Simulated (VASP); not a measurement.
# Where the states of NbP lie

NbP (space group I4₁md, No. 109), a = 3.337 Å and c = 11.441 Å. Calculated in VASP with the r²SCAN functional (16 × 16 × 16 k-points). The cell was relaxed with r²SCAN. Zero is the Fermi level.

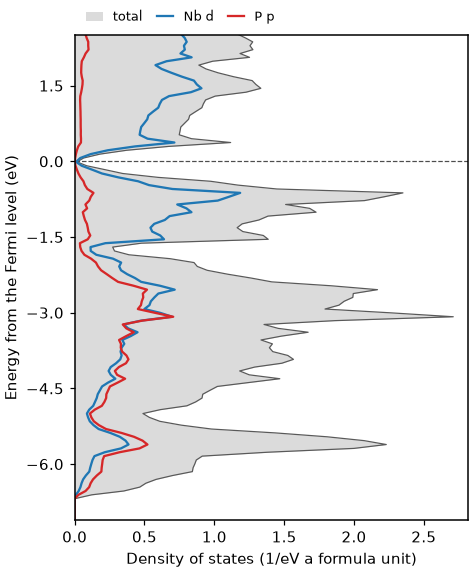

The density of states at the Fermi level is 0.012 per eV and formula unit; within 0.3 eV of it the states are mostly Nb d (about 60 %). That is little: over the 2 eV below, the mean is 1.1, so the Fermi level sits in a dip. From about −6.6 eV up to zero the filled states follow one another without a break and hold 8 electrons a formula unit. The run's other 10 electrons a formula unit lie deeper. Shares are parts of the total, and like the curves by orbital they count only what lies inside spheres round the atoms.

The run (VASP, SCF and DOS, r2SCAN, NbP, 4 atoms, k-mesh 16×16×16, cutoff 400 eV) took 30 min on 4 MPI ranks of AMD EPYC 7R43 (Zen 3), shared host.
